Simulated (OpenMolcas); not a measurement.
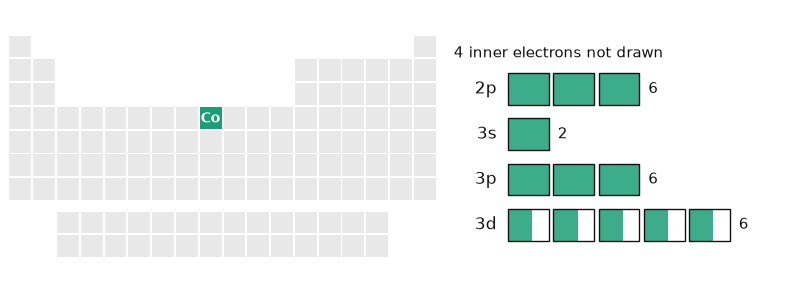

Fig. 1: Left, the place of cobalt in the periodic table; right, the outer shells of the leading configuration of the lowest level: a box for each of the 2l + 1 orbitals, shaded by the share of the shell that is filled, with the electron count at the right.

Multiconfigurational calculation for Co³⁺ (part 1 of 2)

- system: Co³⁺, among 6 point charges of −1.1 e at 1.72 Å, octahedron (Oh), whose field is part of the energies.
- method: state-averaged CASSCF, active space 6 electrons in the shell 3d, basis ANO-RCC-VTZP, DKH2 scalar Hamiltonian, spin-orbit coupling by RASSI with atomic mean-field integrals (OpenMolcas)

### Input
```
&GATEWAY
Coord
1

Co 0.0 0.0 0.0
Basis=ANO-RCC-VTZP
Group=XYZ
NoMove
AngMom=0.0 0.0 0.0
AMFI
XField
3 Angstrom 0
1.720000 0.000000 0.000000 -1.100000
0.000000 1.720000 0.000000 -1.100000
0.000000 0.000000 1.720000 -1.100000
&SEWARD
&RASSCF
FileOrb=start.orb
Symmetry=1
Spin=5
nActEl=6 0 0
Inactive=3 6
Ras2=5 0
CIRoot=5 5 1
SDav=5
CIMx=300
Iter=120 100
PrWF=0.3
OrbListing=Nothing
MaxOrb=0
>>> COPY $Project.JobIph JOB001
&RASSCF
FileOrb=start.orb
Symmetry=1
Spin=3
nActEl=6 0 0
Inactive=3 6
Ras2=5 0
CIRoot=45 45 1
SDav=45
CIMx=300
Iter=120 100
PrWF=0.3
OrbListing=Nothing
MaxOrb=0
>>> COPY $Project.JobIph JOB002
&RASSCF
FileOrb=start.orb
Symmetry=1
Spin=1
nActEl=6 0 0
Inactive=3 6
Ras2=5 0
CIRoot=50 50 1
SDav=50
CIMx=300
Iter=120 100
PrWF=0.3
OrbListing=Nothing
MaxOrb=0
>>> COPY $Project.JobIph JOB003
&RASSI
NrOfJobIphs=3 5 45 50
1 2 3 4 5
1 2 3 4 5 6 7 8 9 10 11 12 13 14 15 16 17 18 19 20 21 22 23 24 25 26 27
28 29 30 31 32 33 34 35 36 37 38 39 40 41 42 43 44 45
1 2 3 4 5 6 7 8 9 10 11 12 13 14 15 16 17 18 19 20 21 22 23 24 25 26 27
28 29 30 31 32 33 34 35 36 37 38 39 40 41 42 43 44 45 46 47 48 49 50
IphNames
JOB001
JOB002
JOB003
EJob
SpinOrbit
DIPRint=1.0
SOCoupling=1000.0
Subsets=2
Property=9
'ANGMOM' 1 'ANGMOM' 2 'ANGMOM' 3 'MLTPL  1' 1 'MLTPL  1' 2 'MLTPL  1' 3
'AMFI' 1 'AMFI' 2 'AMFI' 3
SOProperty=3
'ANGMOM' 1 'ANGMOM' 2 'ANGMOM' 3
```

The file start.orb holds starting orbitals from an earlier step. A driver script formed the levels outside the program, from RASSI's spin-orbit matrix and the active-space energies, averaged over the components of each term or state.

Hardware: 1 thread of Arm Neoverse N1, 24 GiB of memory available, shared host.

Launched with:
```bash
OMP_NUM_THREADS=1 MOLCAS_MEM=1689 MOLCAS_PROJECT=a pymolcas a.inp > a.log  # once for each step of the input, in one work folder
```

### Output (extracts)
```
--- SEWARD ---
Basis set label: CO.ANO-RCC...6S5P3D2F1G.

      Electronic valence basis set:
      ------------------
      Associated Effective Charge  27.000000 au
      Associated Actual Charge     27.000000 au
      Nuclear Model: Point charge

      Shell  nPrim  nBasis  Cartesian Spherical Contaminant
         s      21       6        X
         p      15       5        X
         d      10       3                 X
         f       6       2                 X
         g       4       1                 X
                  Relativistic Douglas-Kroll-Hess integrals:
                    - DKH order of Hamiltonian: 2
                    - DKH order of Properties : 0
                  Atomic mean-field integrals
--- RASSCF ---
Wave function specifications:
      -----------------------------

      Number of closed shell electrons          18
      Number of electrons in active shells       6
      Max number of holes in RAS1 space          0
      Max nr of electrons in RAS3 space          0
      Number of inactive orbitals                9
      Number of active orbitals                  5
      Number of secondary orbitals              45
      Spin quantum number                      2.0
      State symmetry                             1
Orbital specifications:
      -----------------------

      Symmetry species                           1   2
                                                ag  au
      Frozen orbitals                            0   0
      Inactive orbitals                          3   6
      Active orbitals                            5   0
      RAS1 orbitals                              0   0
      RAS2 orbitals                              5   0
      RAS3 orbitals                              0   0
      Secondary orbitals                        22  23
      Deleted orbitals                           0   0
      Number of basis functions                 30  29
      Number of CSFs                             5
      Number of root(s) required                 5
      Iter CI   SX   CI       RASSCF       Energy    max ROT     max BLB   max BLB  Level Ln srch  Step   QN
          iter iter root      energy       change     param      element    value   shift minimum  type update
 Nr of preliminary CI iterations:   1
      Total energies have been shifted. Add                -1000.00 au
        1   1    9    0  -395.61507257    0.00E+00   1.73E-01*   6  14 1  4.96E-01*  0.00   0.00    SX    NO
        2   1    9    0  -395.87815789   -2.63E-01* -6.00E-02    6  12 2  3.59E-01*  0.40   0.00    SX    NO
        3   1    9    0  -395.92886879   -5.07E-02* -3.50E-02    5  11 2 -1.31E-01*  0.16   0.00    SX    NO
        4   1    9    0  -395.93757167   -8.70E-03*  2.06E-02    6  12 2  8.35E-02*  0.28   0.00    SX    NO
        5   1    8    0  -395.94098550   -3.41E-03* -7.12E-03    6  12 2 -4.64E-02*  0.21   0.64    QN   YES
        6   1    6    0  -395.94250110   -1.52E-03*  1.12E-04    6  12 2 -8.55E-04*  0.23   1.01    QN   YES
        7   1    5    0  -395.94250146   -3.62E-07*  1.31E-05    5  11 2 -4.44E-05   0.23   1.04    QN   YES
        8   1    4    0  -395.94250147   -3.40E-09  -4.15E-06    4  12 1 -8.91E-06   0.23   1.22    QN   YES
      Convergence after  8 iterations
        9   1    4    0  -395.94250147   -1.60E-10  -4.15E-06    6  12 2  1.04E-06   0.23   1.22    QN   YES
      Natural orbitals and occupation numbers for root  1
      sym 1:   1.000000   2.000000   1.000000   1.000000   1.000000
      Natural orbitals and occupation numbers for root  2
      sym 1:   2.000000   1.000000   1.000000   1.000000   1.000000
      Natural orbitals and occupation numbers for root  3
      sym 1:   2.000000   1.000000   1.000000   1.000000   1.000000
::    RASSCF root number  1 Total energy:  -1395.94996100
::    RASSCF root number  2 Total energy:  -1395.94996100
::    RASSCF root number  3 Total energy:  -1395.94996100
::    RASSCF root number  4 Total energy:  -1395.93131217
::    RASSCF root number  5 Total energy:  -1395.93131217
--- RASSCF ---
Wave function specifications:
      -----------------------------

      Number of closed shell electrons          18
      Number of electrons in active shells       6
      Max number of holes in RAS1 space          0
      Max nr of electrons in RAS3 space          0
      Number of inactive orbitals                9
      Number of active orbitals                  5
      Number of secondary orbitals              45
      Spin quantum number                      1.0
      State symmetry                             1
Orbital specifications:
      -----------------------

      Symmetry species                           1   2
                                                ag  au
      Frozen orbitals                            0   0
      Inactive orbitals                          3   6
      Active orbitals                            5   0
      RAS1 orbitals                              0   0
      RAS2 orbitals                              5   0
      RAS3 orbitals                              0   0
      Secondary orbitals                        22  23
      Deleted orbitals                           0   0
      Number of basis functions                 30  29
      Number of CSFs                            45
      Number of root(s) required                45
      Iter CI   SX   CI       RASSCF       Energy    max ROT     max BLB   max BLB  Level Ln srch  Step   QN
          iter iter root      energy       change     param      element    value   shift minimum  type update
 Nr of preliminary CI iterations:   1
      Total energies have been shifted. Add                -1000.00 au
        1   1    7    0  -395.76358788    0.00E+00  -8.59E-03    8  16 1 -2.17E-02*  0.23   0.00    SX    NO
        2   1    8    0  -395.76424507   -6.57E-04* -3.03E-03    4  12 2 -1.93E-02*  0.21   0.00    SX    NO
        3   1    8    0  -395.76435741   -1.12E-04* -2.18E-03    4  12 2  7.82E-03*  0.22   0.00    SX    NO
        4   1    8    0  -395.76439380   -3.64E-05* -1.22E-03    4  12 2 -5.37E-03*  0.21   0.00    SX    NO
        5   1    7    0  -395.76440639   -1.26E-05*  4.66E-04    4  12 2  3.07E-03*  0.22   0.63    QN   YES
        6   1    5    0  -395.76441339   -7.00E-06*  3.95E-06    5  13 1 -1.15E-05   0.22   1.00    QN   YES
        7   1    4    0  -395.76441339   -3.76E-10   5.84E-07    4  12 2 -3.87E-06   0.22   1.17    QN   YES
      Convergence after  7 iterations
        8   1    4    0  -395.76441339   -1.36E-11   5.84E-07    4  12 2 -2.16E-07   0.22   1.17    QN   YES
      Natural orbitals and occupation numbers for root  1
      sym 1:   1.772354   1.029067   1.149226   1.786442   0.262911
      Natural orbitals and occupation numbers for root  2
      sym 1:   1.791024   1.690464   0.366381   1.231418   0.920714
      Natural orbitals and occupation numbers for root  3
      sym 1:   1.242594   1.790940   0.379726   1.680020   0.906719
::    RASSCF root number  1 Total energy:  -1395.84046844
::    RASSCF root number  2 Total energy:  -1395.84046844
::    RASSCF root number  3 Total energy:  -1395.84046844
::    RASSCF root number  4 Total energy:  -1395.83397399
::    RASSCF root number  5 Total energy:  -1395.83397399
::    RASSCF root number  6 Total energy:  -1395.83397399
::    RASSCF root number  7 Total energy:  -1395.82738049
::    RASSCF root number  8 Total energy:  -1395.82738049
::    RASSCF root number  9 Total energy:  -1395.82738049
::    RASSCF root number 10 Total energy:  -1395.82163671
::    RASSCF root number 11 Total energy:  -1395.82163671
::    RASSCF root number 12 Total energy:  -1395.81466345
::    RASSCF root number 13 Total energy:  -1395.81466345
::    RASSCF root number 14 Total energy:  -1395.81466345
::    RASSCF root number 15 Total energy:  -1395.81060969
::    RASSCF root number 16 Total energy:  -1395.81060969
::    RASSCF root number 17 Total energy:  -1395.81060969
::    RASSCF root number 18 Total energy:  -1395.80358459
::    RASSCF root number 19 Total energy:  -1395.80333742
::    RASSCF root number 20 Total energy:  -1395.80333742
::    RASSCF root number 21 Total energy:  -1395.80333742
::    RASSCF root number 22 Total energy:  -1395.80078121
::    RASSCF root number 23 Total energy:  -1395.80078121
::    RASSCF root number 24 Total energy:  -1395.80078121
::    RASSCF root number 25 Total energy:  -1395.79380702
::    RASSCF root number 26 Total energy:  -1395.79380702
::    RASSCF root number 27 Total energy:  -1395.78619163
::    RASSCF root number 28 Total energy:  -1395.78402957
::    RASSCF root number 29 Total energy:  -1395.78402957
::    RASSCF root number 30 Total energy:  -1395.78402957
--- RASSCF ---
Wave function specifications:
      -----------------------------

      Number of closed shell electrons          18
      Number of electrons in active shells       6
      Max number of holes in RAS1 space          0
      Max nr of electrons in RAS3 space          0
      Number of inactive orbitals                9
      Number of active orbitals                  5
      Number of secondary orbitals              45
      Spin quantum number                      0.0
      State symmetry                             1
Orbital specifications:
      -----------------------

      Symmetry species                           1   2
                                                ag  au
      Frozen orbitals                            0   0
      Inactive orbitals                          3   6
      Active orbitals                            5   0
      RAS1 orbitals                              0   0
      RAS2 orbitals                              5   0
      RAS3 orbitals                              0   0
      Secondary orbitals                        22  23
      Deleted orbitals                           0   0
      Number of basis functions                 30  29
      Number of CSFs                            50
      Number of root(s) required                50
      Iter CI   SX   CI       RASSCF       Energy    max ROT     max BLB   max BLB  Level Ln srch  Step   QN
          iter iter root      energy       change     param      element    value   shift minimum  type update
 Nr of preliminary CI iterations:   1
      Total energies have been shifted. Add                -1000.00 au
        1   1    7    0  -395.67578061    0.00E+00   4.12E-03    8  16 1 -9.76E-03*  0.21   0.00    SX    NO
        2   1    8    0  -395.67594135   -1.61E-04* -1.52E-03    5  11 2 -9.68E-03*  0.20   0.00    SX    NO
        3   1    7    0  -395.67597003   -2.87E-05*  1.10E-03    5  11 2  4.07E-03*  0.21   0.00    SX    NO
        4   1    7    0  -395.67597962   -9.58E-06* -6.30E-04    5  11 2 -2.81E-03*  0.20   0.00    SX    NO
        5   1    7    0  -395.67598307   -3.45E-06*  2.42E-04    5  11 2  1.63E-03*  0.21   0.62    QN   YES
        6   1    4    0  -395.67598508   -2.01E-06*  1.42E-06    5  11 2 -5.46E-06   0.21   1.00    QN   YES
        7   1    3    0  -395.67598508   -6.66E-11  -2.27E-07    5  11 2 -1.74E-06   0.21   1.21    QN   YES
      Convergence after  7 iterations
        8   1    3    0  -395.67598508    2.27E-13  -2.27E-07    5   8 2 -7.75E-08   0.21   1.21    QN   YES
      Natural orbitals and occupation numbers for root  1
      sym 1:   1.891482   0.162777   1.891482   1.891482   0.162777
      Natural orbitals and occupation numbers for root  2
      sym 1:   1.926612   0.779443   1.239866   1.687484   0.366595
      Natural orbitals and occupation numbers for root  3
      sym 1:   1.841537   0.224622   1.085474   1.926951   0.921417
::    RASSCF root number  1 Total energy:  -1395.79583151
::    RASSCF root number  2 Total energy:  -1395.78575679
::    RASSCF root number  3 Total energy:  -1395.78575679
::    RASSCF root number  4 Total energy:  -1395.78575679
::    RASSCF root number  5 Total energy:  -1395.77597436
::    RASSCF root number  6 Total energy:  -1395.77597436
::    RASSCF root number  7 Total energy:  -1395.77597436
::    RASSCF root number  8 Total energy:  -1395.76747487
::    RASSCF root number  9 Total energy:  -1395.76747487
::    RASSCF root number 10 Total energy:  -1395.76396785
::    RASSCF root number 11 Total energy:  -1395.76268186
::    RASSCF root number 12 Total energy:  -1395.76163095
::    RASSCF root number 13 Total energy:  -1395.76163095
::    RASSCF root number 14 Total energy:  -1395.76163095
::    RASSCF root number 15 Total energy:  -1395.75930177
::    RASSCF root number 16 Total energy:  -1395.75930177
::    RASSCF root number 17 Total energy:  -1395.75930177
::    RASSCF root number 18 Total energy:  -1395.75229144
::    RASSCF root number 19 Total energy:  -1395.75229144
::    RASSCF root number 20 Total energy:  -1395.74518503
::    RASSCF root number 21 Total energy:  -1395.74518503
::    RASSCF root number 22 Total energy:  -1395.74518503
::    RASSCF root number 23 Total energy:  -1395.72366741
::    RASSCF root number 24 Total energy:  -1395.72015282
::    RASSCF root number 25 Total energy:  -1395.72015282
::    RASSCF root number 26 Total energy:  -1395.72015282
::    RASSCF root number 27 Total energy:  -1395.70365387
::    RASSCF root number 28 Total energy:  -1395.70365387
::    RASSCF root number 29 Total energy:  -1395.68023652
::    RASSCF root number 30 Total energy:  -1395.67649882
```

(Continued in part 2.) Outcome of the run: converged.

The OpenMolcas run behind this needed 38 s of wall time on one thread of Arm Neoverse N1. The machine was shared with other jobs, which can slow a run.
